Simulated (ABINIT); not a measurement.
Phonon calculation of As (part 1 of 4)

System: As (4 atoms in the cell).
Method: Kohn-Sham DFT of a periodic cell, PBE, JTH PAW PBE v2.0, no spin polarisation (ABINIT 10.8.3).

The structure derives from an entry of the Crystallography Open Database.

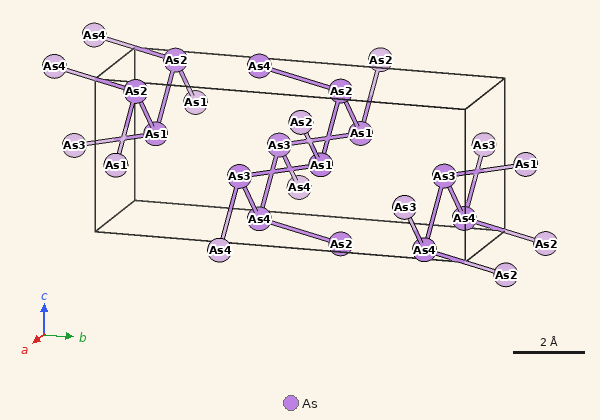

The input geometry (ball-and-stick view of the cell 2 times as large as that of the calculation, set on its symmetry axes, seen slightly off an axis; neighbours outside the cell are drawn fainter; atoms are numbered from 1 in the order of the input). Near neighbours in the crystal (not all of them lie inside the picture): As has 3 As at 2.48 to 2.49 Å.

### Input
```
ndtset 3

pp_dirpath "./"
pseudos "As.GGA_PBE-JTH.xml"

acell 3*1.0
rprim
     3.4487501774   -10.3934936854     0.0000000000
     3.4487501774    10.3934936854     0.0000000000
     0.0000000000     0.0000000000     8.4470757771
ntypat 1
znucl 33
natom 4
typat 1 1 1 1
chkprim 0
chksymtnons 0
tolsym 1.0e-6
xred
   0.3900000000   0.6100000000   0.5600000000
   0.8900000000   0.1100000000   0.9400000000
   0.6100000000   0.3900000000   0.4400000000
   0.1100000000   0.8900000000   0.0600000000

ecut 353.748021 eV
pawecutdg 26.0
pawxcdev 0

ngkpt 6 6 4
nshiftk 1
shiftk 0.0 0.0 0.0

ixc 11

nband 30
occopt 1

nstep 80
diemac 6.0

prteig 0
prtebands 0
prtwf 0
prtden 0
prtpot 0

kptopt1 1
tolvrs1 1.0e-11
prtwf1 1
tolwfr1 1.0e-15

iscf2 -3
rfelfd2 2
rfdir2 1 1 1
getwfk2 1
kptopt2 2
nqpt2 1
qpt2 0.0 0.0 0.0
tolwfr2 1.0e-18
prtwf2 1

rfelfd3 3
rfphon3 1
rfatpol3 1 4
rfdir3 1 1 1
getwfk3 1
getddk3 2
kptopt3 2
nqpt3 1
qpt3 0.0 0.0 0.0
tolvrs3 1.0e-9
```

### File mrgddb.in
```
merged_DDB
As
2
runo_DS1_DDB
runo_DS3_DDB
```

### File anaddb.abi
```
ddb_filepath "merged_DDB"
output_file "anaddb.abo"
outdata_prefix "ana"
asr 2
chneut 1
dipdip 1
dieflag 1
enunit 0
nfreq 1
frmin 0.0
frmax 0.0
eivec 0
nph1l 1
qph1l 0.0 0.0 0.0 1.0
nph2l 3
qph2l
  1.0 0.0 0.0 0.0
  0.0 1.0 0.0 0.0
  0.0 0.0 1.0 0.0
```

Machine: 4 threads of Arm Neoverse V1, 24 GiB of memory available, shared host.

Command:
```bash
mpirun --bind-to none -np 4 abinit run.abi > log 2>&1
mrgddb < mrgddb.in > mrgddb.log 2>&1
anaddb anaddb.abi > anaddb.log 2>&1
```

### Log
```
.Version 10.8.3 of ABINIT
 DATASET    1 : space group Cm c a (# 64); Bravais oC (1-face-center ortho.)
================================================================================
 Values of the parameters that define the memory need for DATASET  1.
     intxc =       0    ionmov =       0      iscf =      17    lmnmax =      18
     lnmax =       6     mgfft =      36  mpssoang =       3    mqgrid =    3001
     natom =       4  nloc_mem =       2    nspden =       1   nspinor =       1
    nsppol =       1      nsym =       8    n1xccc =       1    ntypat =       1
    occopt =       1   xclevel =       2
       mpw =        1368          nfft =       38880          nkpt =          39
Pmy_natom=         1
 PAW method is used; the additional fine FFT grid is defined by:
   mgfftf=        54    nfftf =    116640
================================================================================
================================================================================

 DATASET    2 : space group Cm c a (# 64); Bravais oC (1-face-center ortho.)
================================================================================
 Values of the parameters that define the memory need for DATASET  2 (RF).
     intxc =       0      iscf =      -3    lmnmax =      18     lnmax =       6
     mgfft =      36  mpssoang =       3    mqgrid =    3001     natom =       4
  nloc_mem =       2    nspden =       1   nspinor =       1    nsppol =       1
      nsym =       8    n1xccc =       1    ntypat =       1    occopt =       1
   xclevel =       2
      nfft =       38880          nkpt =          76
Pmy_natom=         1
================================================================================
================================================================================

 DATASET    3 : space group Cm c a (# 64); Bravais oC (1-face-center ortho.)
================================================================================
 Values of the parameters that define the memory need for DATASET  3 (RF).
     intxc =       0      iscf =       7    lmnmax =      18     lnmax =       6
     mgfft =      36  mpssoang =       3    mqgrid =    3001     natom =       4
  nloc_mem =       2    nspden =       1   nspinor =       1    nsppol =       1
      nsym =       8    n1xccc =       1    ntypat =       1    occopt =       1
   xclevel =       2
      nfft =       38880          nkpt =          76
Pmy_natom=         1
================================================================================
================================================================================

--------------------------------------------------------------------------------
------------- Echo of variables that govern the present computation ------------
--------------------------------------------------------------------------------
 -outvars: echo values of preprocessed input variables --------
            acell      1.0000000000E+00  1.0000000000E+00  1.0000000000E+00 Bohr
              amu      7.49215900E+01
          chkprim           0
      chksymtnons           0
           diemac      6.00000000E+00
             ecut      1.30000000E+01 Hartree
           getddk1          0
           getddk2          0
           getddk3          2
           getwfk1          0
           getwfk2          1
           getwfk3          1
             iscf1         17
             iscf2         -3
             iscf3          7
                       outvar_i_n : Printing only first  50 k-points.
              ixc          11
           jdtset        1    2    3
                       outvar_i_n : Printing only first  50 k-points.
           kptopt1          1
           kptopt2          2
           kptopt3          2
         kptrlatt        6    0    0      0    6    0      0    0    4
          kptrlen      3.37883031E+01
            natom           4
            nband1         30
            nband2         30
            nband3         30
           ndtset           3
            ngfft          36      36      30
          ngfftdg          54      54      40
             nkpt1         39
             nkpt2         76
             nkpt3         76
             nqpt1          0
             nqpt2          1
             nqpt3          1
            nstep          80
             nsym           8
           ntypat           1
        optdriver1          0
        optdriver2          1
        optdriver3          1
        pawecutdg      2.60000000E+01 Hartree
         pawxcdev           0
           prtden           0
        prtebands           0
           prteig           0
            prtwf1          1
            prtwf2          1
            prtwf3          0
           rfelfd1          0
           rfelfd2          2
           rfelfd3          3
           rfphon1          0
           rfphon2          0
           rfphon3          1
            rprim      3.4487501774E+00 -1.0393493685E+01  0.0000000000E+00
                       3.4487501774E+00  1.0393493685E+01  0.0000000000E+00
                       0.0000000000E+00  0.0000000000E+00  8.4470757771E+00
          spgroup          64
           tolsym      1.00000000E-06
           tolvrs1     1.00000000E-11
           tolvrs2     0.00000000E+00
           tolvrs3     1.00000000E-09
           tolwfr1     1.00000000E-15
           tolwfr2     1.00000000E-18
           tolwfr3     0.00000000E+00
            typat      1  1  1  1
           useylm           1
                       outvars : Printing only first  50 k-points.
           xangst      1.8249999987E+00  1.2099999992E+00  2.5031999983E+00
                       1.8249999987E+00 -4.2899999971E+00  4.2017999972E+00
                       1.8249999987E+00 -1.2099999992E+00  1.9667999987E+00
                       1.8249999987E+00  4.2899999971E+00  2.6819999982E-01
            xcart      3.4487501774E+00  2.2865686108E+00  4.7303624352E+00
                       3.4487501774E+00 -8.1069250746E+00  7.9402512305E+00
                       3.4487501774E+00 -2.2865686108E+00  3.7167133419E+00
                       3.4487501774E+00  8.1069250746E+00  5.0682454663E-01
             xred      3.9000000000E-01  6.1000000000E-01  5.6000000000E-01
                       8.9000000000E-01  1.1000000000E-01  9.4000000000E-01
                       6.1000000000E-01  3.9000000000E-01  4.4000000000E-01
                       1.1000000000E-01  8.9000000000E-01  6.0000000000E-02
            znucl       33.00000

================================================================================

 chkinp: Checking input parameters for consistency, jdtset=   1.

 chkinp: Checking input parameters for consistency, jdtset=   2.

 chkinp: Checking input parameters for consistency, jdtset=   3.

================================================================================
== DATASET  1 ==================================================================

--- !DatasetInfo
iteration_state: {dtset: 1, }
dimensions: {natom: 4, nkpt: 39, mband: 30, nsppol: 1, nspinor: 1, nspden: 1, mpw: 1368, }
cutoff_energies: {ecut:  13.0, pawecutdg:  26.0, }
electrons: {nelect:   6.00000000E+01, charge:   0.00000000E+00, occopt:   1.00000000E+00, tsmear:   1.00000000E-02, }
meta: {optdriver: 0, ionmov: 0, optcell: 0, iscf: 17, paral_kgb: 0, }
...

 Exchange-correlation functional for the present dataset will be:
  GGA: Perdew-Burke-Ernzerhof functional - ixc=11
  J.P.Perdew, K.Burke, M.Ernzerhof, PRL 77, 3865 (1996)

 Real(R)+Recip(G) space primitive vectors, cartesian coordinates (Bohr,Bohr^-1):
 R(1)=  3.4487502-10.3934937  0.0000000  G(1)=  0.1449801 -0.0481070  0.0000000
 R(2)=  3.4487502 10.3934937  0.0000000  G(2)=  0.1449801  0.0481070  0.0000000
 R(3)=  0.0000000  0.0000000  8.4470758  G(3)=  0.0000000  0.0000000  0.1183842
 Unit cell volume ucvol=  6.0556348E+02 bohr^3
 Angles (23,13,12)=  9.00000000E+01  9.00000000E+01  1.43286435E+02 degrees

 Coarse grid specifications (used for wave-functions):

 getcut: wavevector=  0.0000  0.0000  0.0000  ngfft=  36  36  30
         ecut(hartree)=     13.000   => boxcut(ratio)=   2.02707

 Fine grid specifications (used for densities):

 getcut: wavevector=  0.0000  0.0000  0.0000  ngfft=  54  54  40
         ecut(hartree)=     26.000   => boxcut(ratio)=   2.06301

--- Pseudopotential description ------------------------------------------------
- pspini: atom type   1  psp file is ./As.GGA_PBE-JTH.xml
 Pseudopotential format is: paw10
 basis_size (lnmax)=  6 (lmn_size= 18), orbitals=   0   0   1   1   2   2
 Spheres core radius: rc_sph= 2.10391912
 Shapefunction is BESSEL type: shapef(r,l)=aa(1,l)*jl(q(1,l)*r)+aa(2,l)*jl(q(2,l)*r)
 Radius for shape functions =  1.70360438
 Compensation charge density is not taken into account in XC energy/potential

   5.62440509E+03                                ecore*ucvol(ha*bohr**3)
--------------------------------------------------------------------------------

================================================================================

--- !BeginCycle
iteration_state: {dtset: 1, }
solver: {iscf: 17, nstep: 80, nline: 4, wfoptalg: 10, }
tolerances: {tolwfr: 1.00E-15, tolvrs: 1.00E-11, }
...

     iter   Etot(hartree)      deltaE(h)  residm     nres2
 ETOT  1  -453.78241950346    -4.538E+02 4.589E-01 7.809E-01
 ETOT  2  -455.46888721641    -1.686E+00 1.703E-02 1.200E+00
 ETOT  3  -455.47551449128    -6.627E-03 5.661E-03 7.538E-01
 ETOT  4  -455.47393311458     1.581E-03 5.809E-04 2.534E-02
 ETOT  5  -455.47398288349    -4.977E-05 2.913E-04 7.393E-03
 ETOT  6  -455.47398195068     9.328E-07 4.100E-05 6.890E-04
 ETOT  7  -455.47399010615    -8.155E-06 2.379E-05 2.893E-04
 ETOT  8  -455.47399054069    -4.345E-07 3.097E-06 6.054E-05
 ETOT  9  -455.47399083775    -2.971E-07 1.967E-06 1.157E-06
 ETOT 10  -455.47399097045    -1.327E-07 2.583E-07 2.167E-07
 ETOT 11  -455.47399100555    -3.510E-08 1.628E-07 4.417E-08
 ETOT 12  -455.47399101603    -1.048E-08 2.223E-08 1.862E-09
 ETOT 13  -455.47399101916    -3.129E-09 1.398E-08 1.783E-09
 ETOT 14  -455.47399102009    -9.262E-10 1.935E-09 3.319E-10
 ETOT 15  -455.47399102036    -2.714E-10 1.206E-09 4.033E-11
 ETOT 16  -455.47399102044    -8.407E-11 1.693E-10 1.472E-12
 ETOT 17  -455.47399102046    -2.370E-11 1.051E-10 1.526E-12
 ETOT 18  -455.47399102048    -1.137E-11 1.492E-11 1.334E-13
 ETOT 19  -455.47399102047     3.524E-12 9.229E-12 1.466E-14
 ETOT 20  -455.47399102048    -6.878E-12 1.322E-12 1.848E-14
 ETOT 21  -455.47399102048     8.527E-13 8.157E-13 7.699E-15
 ETOT 22  -455.47399102048     1.137E-13 1.177E-13 1.171E-15
 ETOT 23  -455.47399102048     3.581E-12 7.249E-14 2.196E-16
 ETOT 24  -455.47399102048    -2.558E-12 1.051E-14 8.359E-17
 ETOT 25  -455.47399102048     1.194E-12 6.471E-15 7.989E-18
 ETOT 26  -455.47399102048     4.547E-13 9.500E-16 1.903E-18

 At SCF step   26  max residual=  9.50E-16 < tolwfr=  1.00E-15 AND nres2   =  1.90E-18 < tolvrs=  1.00E-11 =>converged.

 Cartesian components of stress tensor (hartree/bohr^3)
  sigma(1 1)= -1.55709912E-04  sigma(3 2)=  0.00000000E+00
  sigma(2 2)= -9.20648094E-05  sigma(3 1)=  0.00000000E+00
  sigma(3 3)= -6.52284010E-05  sigma(2 1)=  0.00000000E+00

--- !ResultsGS
iteration_state: {dtset: 1, }
comment   : Summary of ground state results
lattice_vectors:
- [  3.4487502, -10.3934937,   0.0000000, ]
- [  3.4487502,  10.3934937,   0.0000000, ]
- [  0.0000000,   0.0000000,   8.4470758, ]
lattice_lengths: [  10.95073,   10.95073,    8.44708, ]
lattice_angles: [ 90.000,  90.000, 143.286, ] # degrees, (23, 13, 12)
lattice_volume:   6.0556348E+02
convergence: {deltae:  4.547E-13, res2:  1.903E-18, residm:  9.500E-16, diffor: null, }
etotal    :  -4.55473991E+02
entropy   :   0.00000000E+00
fermie    :   2.02938731E-01
cartesian_stress_tensor: # hartree/bohr^3
- [ -1.55709912E-04,   0.00000000E+00,   0.00000000E+00, ]
- [  0.00000000E+00,  -9.20648094E-05,   0.00000000E+00, ]
- [  0.00000000E+00,   0.00000000E+00,  -6.52284010E-05, ]
pressure_GPa:   3.0696E+00
xred      :
- [  3.9000E-01,   6.1000E-01,   5.6000E-01, As]
- [  8.9000E-01,   1.1000E-01,   9.4000E-01, As]
- [  6.1000E-01,   3.9000E-01,   4.4000E-01, As]
- [  1.1000E-01,   8.9000E-01,   6.0000E-02, As]
cartesian_forces: # hartree/bohr
- [ -1.37884274E-19,   1.97735878E-03,   3.61852135E-04, ]
- [ -1.37884274E-19,   1.97735878E-03,  -3.61852135E-04, ]
- [ -1.13616036E-19,  -1.97735878E-03,  -3.61852135E-04, ]
- [  3.89384584E-19,  -1.97735878E-03,   3.61852135E-04, ]
force_length_stats: {min:   2.01019519E-03, max:   2.01019519E-03, mean:   2.01019519E-03, }
...

 Integrated electronic density in atomic spheres:
 ------------------------------------------------
 Atom  Sphere_radius  Integrated_density
    1        2.10392         12.60730751
    2        2.10392         12.60730751
    3        2.10392         12.60730751
    4        2.10392         12.60730751

================================================================================

 ----iterations are completed or convergence reached----

 Mean square residual over all n,k,spin=   44.640E-17; max=  94.998E-17
 reduced coordinates (array xred) for    4 atoms
       0.390000000000      0.610000000000      0.560000000000
       0.890000000000      0.110000000000      0.940000000000
       0.610000000000      0.390000000000      0.440000000000
       0.110000000000      0.890000000000      0.060000000000
 rms dE/dt=  1.6873E-02; max dE/dt=  2.0552E-02; dE/dt below (all hartree)
    1       0.020551665986     -0.020551665986     -0.003056592403
    2       0.020551665986     -0.020551665986      0.003056592403
    3      -0.020551665986      0.020551665986      0.003056592403
    4      -0.020551665986      0.020551665986     -0.003056592403

 cartesian coordinates (angstrom) at end:
    1      1.82499999873966     1.20999999917426     2.50319999830856
    2      1.82499999873966    -4.28999999707239     4.20179999716080
    3      1.82499999873966    -1.20999999917426     1.96679999867101
    4      1.82499999873966     4.28999999707239     0.26819999981877

 cartesian forces (hartree/bohr) at end:
    1     -0.00000000000000     0.00197735877923     0.00036185213484
    2     -0.00000000000000     0.00197735877923    -0.00036185213484
    3     -0.00000000000000    -0.00197735877923    -0.00036185213484
    4      0.00000000000000    -0.00197735877923     0.00036185213484
 frms,max,avg= 1.1605867E-03 1.9773588E-03   0.000E+00  0.000E+00  0.000E+00 h/b

 cartesian forces (eV/Angstrom) at end:
    1     -0.00000000000000     0.10167987663931     0.01860718490694
    2     -0.00000000000000     0.10167987663931    -0.01860718490694
    3     -0.00000000000000    -0.10167987663931    -0.01860718490694
    4      0.00000000000000    -0.10167987663931     0.01860718490694
 frms,max,avg= 5.9679769E-02 1.0167988E-01   0.000E+00  0.000E+00  0.000E+00 e/A
 length scales=  1.000000000000  1.000000000000  1.000000000000 bohr
              =  0.529177210544  0.529177210544  0.529177210544 angstroms
 Fermi (or HOMO) energy (hartree) =   0.20294   Average Vxc (hartree)=  -0.35287
 Eigenvalues (hartree) for nkpt=  39  k points:
 kpt#   1, nband= 30, wtk=  0.00694, kpt=  0.0000  0.0000  0.0000 (reduced coord)
  -1.11461   -1.11449   -1.11382   -1.11300   -1.11278   -1.11165   -1.11158   -1.11146
  -1.11102   -1.11059   -1.11031   -1.11019   -1.10983   -1.10971   -1.10947   -1.10923
  -1.10860   -1.10816   -1.10808   -1.10758   -0.33338   -0.23146   -0.13528   -0.01247
  -0.01200    0.05149    0.09878    0.12755    0.14140    0.17084
 prteigrs : prtvol=0 or 1, do not print more k-points.
```

Cost: the PBE phonon run behind this took 8.6 min on 4 MPI ranks of Arm Neoverse V1. The machine was shared with other jobs, which can slow a run.
